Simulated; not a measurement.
# Ge: a test of stability by relaxation, part 2 of 3

This session takes Ge and sets out to break the symmetry and see whether a relaxation comes back and disturb the structure and relax it again.

DFT r2SCAN, scalar-relativistic, plane waves, PAW. The steps go on from the part before.

### 5 Relaxing from there

Input file input.yaml:

```yaml
crystal:
  lattice:
    - [0.0, 0.0, -2.8186432096]
    - [-2.5738610839, 2.5731635146, 1.4093216048]
    - [5.1477221678, 5.1463270292, 0.0]
  atoms:
    - { symbol: Ge, position: [0.3739655589, 0.2147038208, 0.1357367116] }
    - { symbol: Ge, position: [0.6264572881, 0.2852961792, 0.6142632884] }
    - { symbol: Ge, position: [0.1878899955, 0.7228986044, 0.3872286474] }
    - { symbol: Ge, position: [0.8116871575, 0.7771013956, 0.8627713526] }
basis:
  ecutwfc: 500
kpoints:
  mp_grid: { grid: [12, 12, 6] }
hamiltonian:
  xc: r2scan
scf:
  occupations: { method: gaussian, width: 0.15 }
output:
  forces: true
  stress: true
  eigenvalues: true
  write_density: true
  write_potential: true
  elf: true
  volumetric_format: npy
relax:
  adjacent_minimum: "off"
  f_tol: 0.01
  max_steps: 80
  cell: { stress_tol: 0.1 }
```

Command:

```sh
dft run input.yaml --threads 2 --pin off --max-ram 5120MiB --backend cpu --events-out ev --progress --plain --runs-dir out
```

What it wrote:

```text
Warning: RAYON_NUM_THREADS=2 ignored (pool sized by the plan → 2); use --threads N
Engine: dft, x86_64-unknown-linux-gnu
Pseudopotentials: kind: paw
Pseudopotential: Ge, paw, valence charge 14, recommended cutoff 500 eV (meta_gga), Ge.paw
Functional definition: r2SCAN
  parameter k0 = 0.174
  parameter k1 = 0.065
  parameter a1 = 4.9479
  exchange = r2scan_x(k0 = k0, k1 = k1, a1 = a1)
  correlation = r2scan_c
Crystal: 4 atoms, lattice volume = 74.671 Å³
Basis set: ecut = 500 eV, 1879 PW (Γ), exchange–correlation on 96×120×216 points (64 copies of the dense FFT grid, shifted against one another)
Bands: 34, of which v1, the nominal top of the filled ones, is band 28 counted from 1 (27 counted from 0)
Symmetry: 1 space group operations
Space group: P1 (ITA 1), of the structure as read, at distance tolerance 4.2e-5 Å
k-points: 436 of 864 (time reversal used)
Non-local potential: Ge, projectors of the file, l = 0: 2, l = 1: 2, l = 2: 3, l = 3: 1
PAW form: soft (Blöchl's): semilocal exchange-correlation on the pseudo side does not see the compensation charge
PAW frozen core: Ge, regenerated for the run's functional (the file was generated under x = pbe(κ = 0.804, μ = 0.2195149727645171), c = pbe(β = 0.06672455060314922))
PAW one-centre angular grid: Ge, 590 points (default); XC on 160 Gauss nodes
Initial density: superposition of atomic densities (neutral atoms: chi_scale 0, normalization atom), corrected by the library's trained network
Initial wavefunctions: pseudopotential atomic-orbital guess
Functional: x = r2scan, c = r2scan; τ floored in thin density (d = 2e-4 eV/Å³)
SCF iter   1: F=—  HF=-17209.786328 eV  |F-HF|=—  |Δ(HF+E_count)|=         —  Δρ=7.15e-3  dr2=1.51e-2  dr2_τ=3.65e-3  ethr=1.77e-3  ⟨swp⟩=5.4  Hψ=54591  notcnv=0  defer=1
preconditioner: auto → Kerker (q_TF=auto, 2.601 Å⁻¹)  [metal: Δε(μ)=0.005 eV  Ē_g=23.525 eV  σ=0.150 eV  W_gap=0.02  n_scr=28 (ndim 8)  ℏωp=32.2 eV  f_vac=0.000  D(μ)=1.53/eV (n_scr^D=6)]
SCF iter   2: F=—  HF=-17209.835516 eV  |F-HF|=—  |Δ(HF+E_count)|=   4.92e-2  Δρ=2.71e-3  dr2=3.89e-3  dr2_τ=4.77e-5  ethr=2.70e-5  ⟨swp⟩=2.0  Hψ=31965  notcnv=0  defer=390
SCF iter   3: F=—  HF=-17209.836655 eV  |F-HF|=—  |Δ(HF+E_count)|=   1.14e-3  Δρ=1.80e-3  dr2=1.97e-3  dr2_τ=1.50e-5  ethr=6.95e-6  ⟨swp⟩=1.0  Hψ=14354  notcnv=0  defer=390
SCF iter   4: F=—  HF=-17209.837291 eV  |F-HF|=—  |Δ(HF+E_count)|=   6.36e-4  Δρ=3.07e-4  dr2=6.15e-5  dr2_τ=4.05e-7  ethr=3.51e-6  ⟨swp⟩=2.0  Hψ=17872  notcnv=0  defer=390
SCF iter   5: F=—  HF=-17209.837310 eV  |F-HF|=—  |Δ(HF+E_count)|=   1.90e-5  Δρ=8.16e-5  dr2=6.45e-6  dr2_τ=5.63e-8  ethr=1.10e-7  ⟨swp⟩=2.8  Hψ=25590  notcnv=0  defer=390
SCF iter   6: F=—  HF=-17209.837309 eV  |F-HF|=—  |Δ(HF+E_count)|=   5.47e-7  Δρ=3.65e-5  dr2=1.78e-6  dr2_τ=1.20e-8  ethr=1.15e-8  ⟨swp⟩=2.0  Hψ=26577  notcnv=0  defer=390
SCF iter   7: F=—  HF=-17209.837310 eV  |F-HF|=—  |Δ(HF+E_count)|=   2.84e-7  Δρ=1.55e-5  dr2=1.80e-7  dr2_τ=1.30e-9  ethr=3.17e-9  ⟨swp⟩=2.0  Hψ=26594  notcnv=0  defer=390
SCF iter   8: F=-17209.837310 eV  HF=-17209.837310 eV  |F-HF|=1.70e-9  |Δ(HF+E_count)|=   7.24e-8  Δρ=3.40e-6  dr2=1.42e-8  dr2_τ=8.17e-11  ethr=1.79e-10  ⟨swp⟩=9.8  Hψ=89553  notcnv=0
SCF 1 converged in 8 iterations: F = -17209.837310 eV  dr2 = 1.42e-8
relax step   1: F+E_penalty+E_count = -17209.83730978 eV  Δ(F+E_penalty+E_count) = +0.000e0 eV  max|allowed force component| = 9.988e-1 eV/Å  Δτ_max = 0.0000 Å  P = +1.926 GPa  Ω = 74.671 Å³  (8 SCF iters, dr2 threshold 1.00e-7 eV, accepted)
Crystal: 4 atoms, lattice volume = 74.446 Å³
Basis set: ecut = 500 eV, 1877 PW (Γ), exchange–correlation on 96×120×216 points (64 copies of the dense FFT grid, shifted against one another)
Initial density: handed on by an earlier stage of this run
Initial wavefunctions: those handed on with the density
iter 1 solved again at ethr=1.55e-4 eV; its pass at ethr=3.10e-3 eV (dr2=8.68e-2 eV) is discarded
SCF iter   1: F=—  HF=-17209.564615 eV  |F-HF|=—  |Δ(HF+E_count)|=         —  Δρ=1.16e-2  dr2=8.74e-2  dr2_τ=3.70e-1  ethr=1.55e-4  ⟨swp⟩=1.0  Hψ=76177  notcnv=0
preconditioner: auto → Kerker (q_TF=auto, 2.602 Å⁻¹)  [metal: Δε(μ)=0.001 eV  Ē_g=23.466 eV  σ=0.150 eV  W_gap=0.01  n_scr=28 (ndim 8)  ℏωp=32.2 eV  f_vac=0.000  D(μ)=1.32/eV (n_scr^D=6)]
SCF iter   2: F=—  HF=-17210.077275 eV  |F-HF|=—  |Δ(HF+E_count)|=   5.13e-1  Δρ=8.14e-3  dr2=3.70e-2  dr2_τ=2.15e-4  ethr=1.55e-4  ⟨swp⟩=3.0  Hψ=30996  notcnv=0  defer=1
SCF iter   3: F=—  HF=-17210.080384 eV  |F-HF|=—  |Δ(HF+E_count)|=   3.11e-3  Δρ=3.55e-3  dr2=1.01e-2  dr2_τ=4.81e-5  ethr=6.61e-5  ⟨swp⟩=1.0  Hψ=14855  notcnv=0  defer=1
SCF iter   4: F=—  HF=-17210.081202 eV  |F-HF|=—  |Δ(HF+E_count)|=   8.18e-4  Δρ=5.10e-4  dr2=2.33e-4  dr2_τ=2.78e-6  ethr=1.81e-5  ⟨swp⟩=1.9  Hψ=15962  notcnv=0  defer=1
SCF iter   5: F=—  HF=-17210.081267 eV  |F-HF|=—  |Δ(HF+E_count)|=   6.50e-5  Δρ=2.08e-4  dr2=3.62e-5  dr2_τ=5.48e-7  ethr=4.16e-7  ⟨swp⟩=2.0  Hψ=27068  notcnv=0  defer=1
SCF iter   6: F=—  HF=-17210.081249 eV  |F-HF|=—  |Δ(HF+E_count)|=   1.80e-5  Δρ=1.01e-4  dr2=1.13e-5  dr2_τ=4.09e-8  ethr=6.47e-8  ⟨swp⟩=2.0  Hψ=27054  notcnv=0  defer=1
SCF iter   7: F=—  HF=-17210.081251 eV  |F-HF|=—  |Δ(HF+E_count)|=   1.90e-6  Δρ=3.93e-5  dr2=1.62e-6  dr2_τ=7.87e-9  ethr=2.01e-8  ⟨swp⟩=2.0  Hψ=18343  notcnv=0  defer=1
SCF iter   8: F=-17210.081251 eV  HF=-17210.081251 eV  |F-HF|=2.24e-7  |Δ(HF+E_count)|=   2.42e-7  Δρ=2.03e-5  dr2=3.74e-7  dr2_τ=1.85e-9  ethr=7.14e-10  ⟨swp⟩=9.1  Hψ=111846  notcnv=0
SCF 2 converged in 8 iterations: F = -17210.081251 eV  dr2 = 3.74e-7
relax step   2: F+E_penalty+E_count = -17210.08125104 eV  Δ(F+E_penalty+E_count) = -2.439e-1 eV  max|allowed force component| = 2.702e-1 eV/Å  Δτ_max = 0.1987 Å  P = +0.636 GPa  Ω = 74.446 Å³  energy of the carried Pulay correction = +8.132e-5 eV  (8 SCF iters, dr2 threshold 4.00e-7 eV, accepted)
Crystal: 4 atoms, lattice volume = 74.514 Å³
Basis set: ecut = 500 eV, 1885 PW (Γ), exchange–correlation on 96×120×216 points (64 copies of the dense FFT grid, shifted against one another)
iter 1 solved again at ethr=7.33e-5 eV; its pass at ethr=3.10e-3 eV (dr2=4.10e-2 eV) is discarded
SCF iter   1: F=—  HF=-17209.775034 eV  |F-HF|=—  |Δ(HF+E_count)|=         —  Δρ=1.02e-2  dr2=4.12e-2  dr2_τ=2.91e-1  ethr=7.33e-5  ⟨swp⟩=1.1  Hψ=75563  notcnv=0
preconditioner: auto → Kerker (q_TF=auto, 2.601 Å⁻¹)  [metal: Δε(μ)=0.010 eV  Ē_g=23.495 eV  σ=0.150 eV  W_gap=0.04  n_scr=28 (ndim 8)  ℏωp=32.2 eV  f_vac=0.000  D(μ)=1.35/eV (n_scr^D=6)]
SCF iter   2: F=—  HF=-17210.171439 eV  |F-HF|=—  |Δ(HF+E_count)|=   3.96e-1  Δρ=6.56e-3  dr2=1.38e-2  dr2_τ=1.45e-4  ethr=7.33e-5  ⟨swp⟩=2.1  Hψ=29187  notcnv=0  defer=1
SCF iter   3: F=—  HF=-17210.174501 eV  |F-HF|=—  |Δ(HF+E_count)|=   3.06e-3  Δρ=3.57e-3  dr2=5.16e-3  dr2_τ=3.35e-5  ethr=2.46e-5  ⟨swp⟩=1.0  Hψ=14878  notcnv=0  defer=1
SCF iter   4: F=—  HF=-17210.176281 eV  |F-HF|=—  |Δ(HF+E_count)|=   1.78e-3  Δρ=5.65e-4  dr2=2.24e-4  dr2_τ=1.96e-6  ethr=9.22e-6  ⟨swp⟩=2.0  Hψ=18280  notcnv=0  defer=1
SCF iter   5: F=—  HF=-17210.176311 eV  |F-HF|=—  |Δ(HF+E_count)|=   2.99e-5  Δρ=2.52e-4  dr2=4.06e-5  dr2_τ=5.23e-7  ethr=4.00e-7  ⟨swp⟩=2.0  Hψ=27040  notcnv=0  defer=1
SCF iter   6: F=—  HF=-17210.176331 eV  |F-HF|=—  |Δ(HF+E_count)|=   1.95e-5  Δρ=6.24e-5  dr2=3.17e-6  dr2_τ=1.94e-8  ethr=7.25e-8  ⟨swp⟩=2.0  Hψ=27058  notcnv=0  defer=1
SCF iter   7: F=-17210.176333 eV  HF=-17210.176333 eV  |F-HF|=3.17e-8  |Δ(HF+E_count)|=   2.23e-6  Δρ=1.96e-5  dr2=2.98e-7  dr2_τ=3.86e-9  ethr=7.14e-10  ⟨swp⟩=6.2  Hψ=96735  notcnv=0
SCF 3 converged in 7 iterations: F = -17210.176333 eV  dr2 = 2.98e-7
relax step   3: F+E_penalty+E_count = -17210.17633281 eV  Δ(F+E_penalty+E_count) = -9.508e-2 eV  max|allowed force component| = 1.083e-1 eV/Å  Δτ_max = 0.2000 Å  P = +0.216 GPa  Ω = 74.514 Å³  energy of the carried Pulay correction = +5.648e-5 eV  (7 SCF iters, dr2 threshold 4.00e-7 eV, accepted)
[... 12 lines left out ...]
relax step   4: F+E_penalty+E_count = -17210.18769741 eV  Δ(F+E_penalty+E_count) = -1.136e-2 eV  max|allowed force component| = 1.077e-2 eV/Å  Δτ_max = 0.0810 Å  P = +0.067 GPa  Ω = 74.550 Å³  energy of the carried Pulay correction = +4.351e-5 eV  (7 SCF iters, dr2 threshold 4.00e-7 eV, accepted)
[... 9 lines left out ...]
relax step   5: F+E_penalty+E_count = -17210.18794703 eV  Δ(F+E_penalty+E_count) = -2.496e-4 eV  max|allowed force component| = 1.375e-3 eV/Å  Δτ_max = 0.0129 Å  P = +0.021 GPa  Ω = 74.581 Å³  energy of the carried Pulay correction = +3.261e-5 eV  (5 SCF iters, dr2 threshold 1.69e-7 eV, accepted)
Initial wavefunctions: pseudopotential atomic-orbital guess (no wavefunctions were taken with the density)
iter 1 solved again at ethr=1.34e-8 eV; its pass at ethr=3.10e-3 eV (dr2=7.49e-6 eV) is discarded
SCF iter   1: F=—  HF=-17210.187906 eV  |F-HF|=—  |Δ(HF+E_count)|=         —  Δρ=2.40e-5  dr2=2.24e-8  dr2_τ=1.16e-8  ethr=1.34e-8  ⟨swp⟩=3.0  Hψ=87912  notcnv=0
SCF iter   2: F=—  HF=-17210.187909 eV  |F-HF|=—  |Δ(HF+E_count)|=   2.72e-6  Δρ=1.23e-5  dr2=7.80e-9  dr2_τ=1.39e-8  ethr=4.01e-11  ⟨swp⟩=2.0  Hψ=27090  notcnv=0
SCF iter   3: F=—  HF=-17210.187910 eV  |F-HF|=—  |Δ(HF+E_count)|=   1.09e-6  Δρ=3.57e-6  dr2=2.16e-9  dr2_τ=9.23e-10  ethr=1.39e-11  ⟨swp⟩=2.9  Hψ=27151  notcnv=0
SCF iter   4: F=—  HF=-17210.187910 eV  |F-HF|=—  |Δ(HF+E_count)|=   6.95e-8  Δρ=1.16e-6  dr2=2.83e-10  dr2_τ=1.02e-10  ethr=3.86e-12  ⟨swp⟩=3.0  Hψ=27728  notcnv=0
SCF iter   5: F=-17210.187910 eV  HF=-17210.187910 eV  |F-HF|=1.20e-10  |Δ(HF+E_count)|=   8.56e-9  Δρ=2.21e-7  dr2=2.39e-11  dr2_τ=1.95e-12  ethr=1.00e-12  ⟨swp⟩=6.1  Hψ=59241  notcnv=0
SCF 6 converged in 5 iterations: F = -17210.187910 eV  dr2 = 2.39e-11
relax step   6: F+E_penalty+E_count = -17210.18791006 eV  Δ(F+E_penalty+E_count) = +3.698e-5 eV  max|allowed force component| = 1.409e-3 eV/Å  Δτ_max = 0.0000 Å  P = +0.021 GPa  Ω = 74.581 Å³  stress off target by 6.82e-2 GPa  SCF on the basis re-selected at this cell (its energy is not comparable with the rows above)  (5 SCF iters)
basis re-selected at this cell: Δ(F+E_penalty+E_count) = +3.698e-5 eV, ΔP = -0.000 GPa vs the last step (what re-selecting the basis moved, of the pressure what is left beyond the Pulay correction that the steps carried, after the strain that the cell walked since its last selection, with what the two solves' SCF thresholds leave and, on support functions, any second-order correction that the steps lacked; it is no measure of the basis error at this ecutwfc). This SCF's stress stands 6.82e-2 GPa from its target on what of the cell is left free (relax.cell.stress_tol is 1.00e-1 GPa) and its largest allowed force component is 1.41e-3 eV/Å (relax.f_tol is 1.00e-2 eV/Å): within both
SCF converged after 5 iterations
Free energy (F): -17210.187910 eV
Harris-Foulkes:  -17210.187910 eV  (|F-HF|=1.20e-10)
Internal energy: -17210.172806 eV  (E = F + TS)
E sigma→0 (E₀):  -17210.180358 eV
Entropy (-TS):   -0.015104 eV (-3.776 meV/atom)
Fermi energy:    10.993946 eV
--- Per-component energies (eV) ---
  E_band       = -486.187746
  E_kinetic    = 442.113517
  E_local      = -8604.991648  (includes V_loc(G=0)·N_el)
  E_nonlocal   = 1671.785398
  E_hartree    = 3773.931455
  E_xc         = -276.485037
  E_vxc        = -272.157116  (∫ρ·V_xc dr)
  E_paw        = -8127.889118  (= ΣΔE_a)
  E_vpaw       = -1286.321434  (= ΣTr[D̂ρ^β])
  E_aug_tail   = 0.000060  (compensation charges beyond the density's cutoff)
  E_vtau       = 15.520448  (kinetic-family band-sum trace: ∫τ·v_τ [+ j·A + Jᵃ·Aᵃ] dr)
  E_ewald      = -6084.294371
  E_core_change = -4.343063  (= ΣΔE_core)
  E_smearing   = -0.015104  (= −TS)
  E_closure    = 0.000000  (closes the sum)
  Σ components = -17210.187910   (vs F -17210.187910, Δ=0.00e0)
--- Forces (eV/Å), atoms counted from 1 ---
  atom   1  Ge     0.00034155    -0.00010847     0.00039890
  atom   2  Ge     0.00047364    -0.00014727    -0.00140928
  atom   3  Ge    -0.00046541     0.00009276     0.00066625
  atom   4  Ge    -0.00034977     0.00016297     0.00034415
  max |Σ_I F_I| component: 2.00e-8 eV/Å
--- Stress (GPa, compression-positive) ---
        0.065628      -0.014533       0.000316
       -0.014533      -0.015328      -0.000949
        0.000316      -0.000949       0.013825
  P = ⅓ Tr σ = 0.0214 GPa (0.214 kbar)
--- Band table (eV; the first three rows and the last of 436) ---
  k-point 0: bands = ["-14.4531", "-14.4059", "-14.4059", "-14.4002", "-14.3702", "-14.3676", "-14.3421", "-14.3421", "-14.2738", "-14.2738", "-14.2655", "-14.2599", "-14.2576", "-14.2544", "-14.2310", "-14.2310", "-14.2054", "-14.2054", "-14.1823", "-14.1154", "-2.9025", "-0.0041", "-0.0037", "6.9922", "8.4911", "8.5379", "11.6085", "11.6090", "13.2518", "13.2519", "14.7873", "18.7036", "18.7039", "18.9773"]
  k-point 1: bands = ["-14.4493", "-14.4082", "-14.4011", "-14.4010", "-14.3703", "-14.3698", "-14.3665", "-14.3166", "-14.2964", "-14.2659", "-14.2590", "-14.2561", "-14.2553", "-14.2531", "-14.2349", "-14.2266", "-14.2203", "-14.1880", "-14.1847", "-14.1195", "-2.8214", "-0.8834", "1.0241", "6.1686", "8.5892", "9.1775", "10.6781", "12.3615", "12.6866", "14.2483", "15.1917", "17.9976", "18.6246", "18.7007"]
  k-point 2: bands = ["-14.4380", "-14.4081", "-14.4035", "-14.3966", "-14.3940", "-14.3769", "-14.3561", "-14.3193", "-14.2957", "-14.2706", "-14.2541", "-14.2523", "-14.2492", "-14.2474", "-14.2403", "-14.2326", "-14.2166", "-14.1918", "-14.1684", "-14.1313", "-2.5783", "-1.6078", "2.1893", "4.8305", "8.8549", "9.9042", "10.0500", "11.5637", "13.8984", "15.3449", "16.3442", "16.6196", "17.6662", "18.8047"]
  k-point 435: bands = ["-14.4068", "-14.4028", "-14.3625", "-14.3587", "-14.3514", "-14.3501", "-14.3256", "-14.3242", "-14.2961", "-14.2928", "-14.2916", "-14.2915", "-14.2199", "-14.2191", "-14.2006", "-14.1991", "-14.1984", "-14.1976", "-14.1666", "-14.1626", "2.5125", "2.5131", "4.2674", "4.3132", "8.2924", "8.3672", "8.8239", "8.8738", "9.4159", "9.4598", "13.7221", "13.8065", "14.7261", "14.7833"]
--- Relaxed structure (5 steps of the walk, 5 accepted, 1 SCFs on fresh bases) ---
  F+E_penalty+E_count = -17210.18791006 eV   max|allowed force component| = 1.409e-3 eV/Å   (the final SCF, on the basis selected at the relaxed cell)
  cell:  # Å, volume = 74.5807 Å³
    - [-6.747187395837138e-6, -3.0474853222583006e-5, -2.824193355276622]
    - [-2.566619684134914, 2.5760361279401165, 1.41211833715774]
    - [5.125677683009113, 5.144471296821951, 6.796397867090061e-5]
  atoms:
    - { symbol: Ge, position: [0.24754391853828495, 0.2500018844535932, 0.12499735006796825] }
    - { symbol: Ge, position: [0.7469591834426582, 0.25002945991773556, 0.6249957654716416] }
    - { symbol: Ge, position: [0.2527785686203122, 0.7499290959372173, 0.37500531701705814] }
    - { symbol: Ge, position: [0.7527183293987443, 0.750039559691454, 0.8750015674433322] }
```

Run time: 4.6 min. Hardware: 2 threads of Intel Xeon 6975P-C (Granite Rapids), shared host; peak memory 1.4 GiB.

Step by step:

| step | energy from step 1 (eV/cell) | largest force component (eV/Å) | pressure (GPa) | volume (Å³) |
| --- | --- | --- | --- | --- |
| 1 | 0.0000 | 0.9988 | 1.93 | 74.67 |
| 2 | -0.2439 | 0.2702 | 0.64 | 74.45 |
| 3 | -0.3390 | 0.1083 | 0.22 | 74.51 |
| 4 | -0.3504 | 0.0108 | 0.07 | 74.55 |
| 5 | -0.3506 | 0.0014 | 0.02 | 74.58 |
| 6 | -0.3506 | 0.0014 | 0.02 | 74.58 |

Step 1 is the start. Step 6 repeats the geometry before it on a plane-wave basis chosen anew for that cell, so its energy need not be comparable with the rows above.

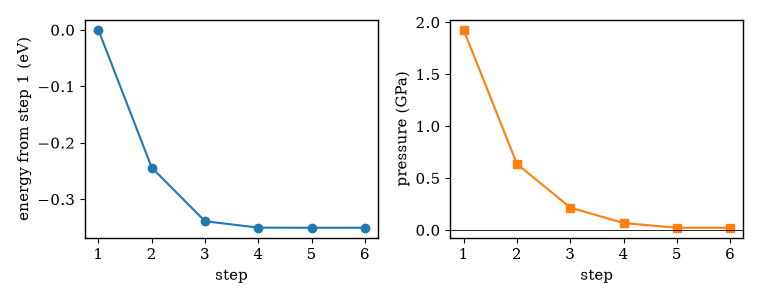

Energy and pressure along the relaxation.

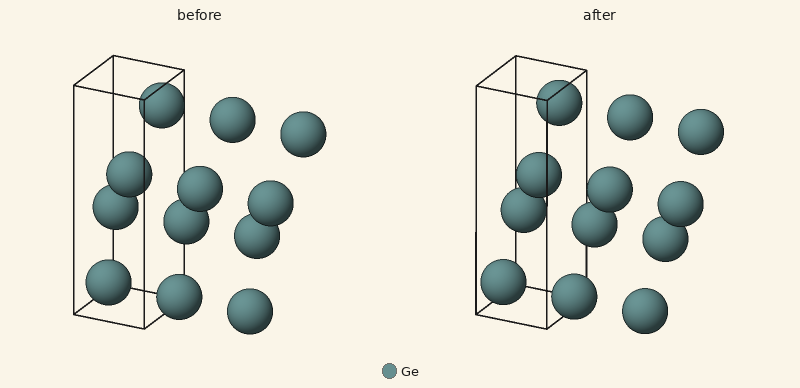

Before and after, at one scale.

|  | before | after | change |
| --- | --- | --- | --- |
| a (Å) | 2.819 | 2.824 | +0.2 % |
| b (Å) | 3.903 | 3.901 | 0.0 % |
| c (Å) | 7.279 | 7.262 | -0.2 % |
| α (°) | 90.01 | 89.80 | -0.2 % |
| γ (°) | 111.17 | 111.22 | 0.0 % |
| volume (Å³/atom) | 18.67 | 18.65 | -0.1 % |
| shortest distance (Å) | 2.490 | 2.664 | +7.0 % |
| space group (0.01 Å) | P1 | Imma | changed |

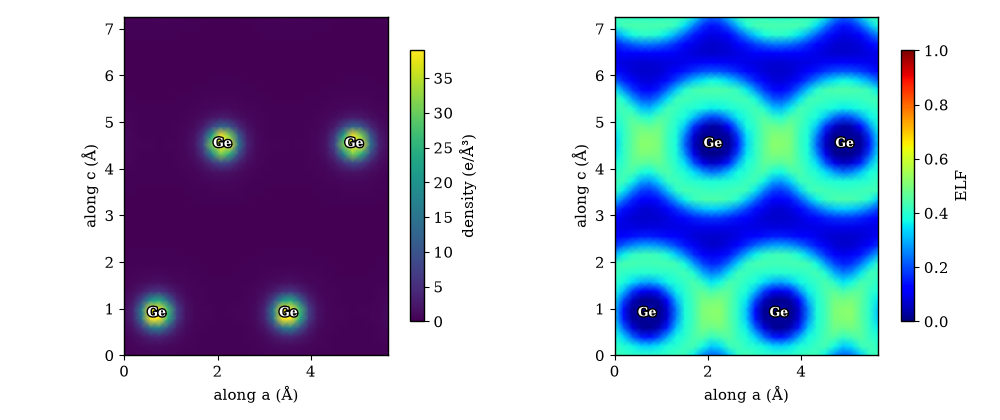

Density (left) and ELF (right) in a lattice plane of the grid's cell (edges 2.82 and 7.26 Å, at 0.250 of the third edge), which holds Ge. Only atoms in the plane are labelled; the density scale stops at 38.98 e/Å³. Both are smooth fields of the valence electrons: close to the nuclei they are not physical.

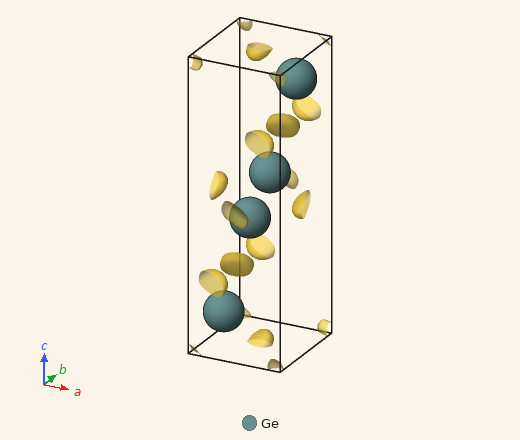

Surface of ELF = 0.61, drawn in one cell.

The highest ELF values outside the cores: 0.67 on the Ge–Ge line, 1.3 Å from Ge.

### 6 The reference cell

Reference values: F = -8605.0861 eV; pressure -0.03 GPa; largest force 0.000 eV/Å; gap on the mesh none (metal). It was computed beforehand with the settings of the runs below.

### 7 Breaking the symmetry

All atoms moved at random, sigma 0.02 Å a component. Displacements in the unstrained cell, with the mean shift removed:

```csv
atom,ux (Å),uy (Å),uz (Å)
Ge1,-0.007,0.015,0.022
Ge2,0.007,-0.015,-0.022
```

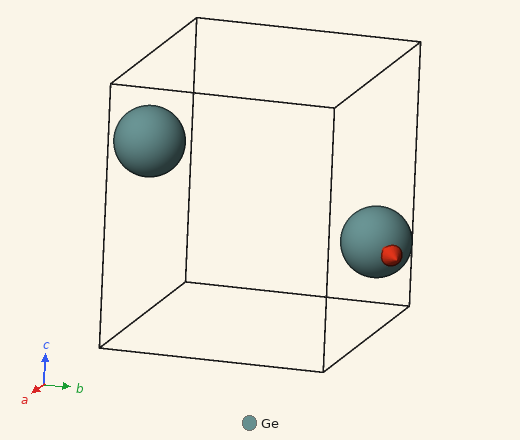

The displacements as arrows, enlarged. Each atom of the cell is drawn once.

[end of part 2 of 3]
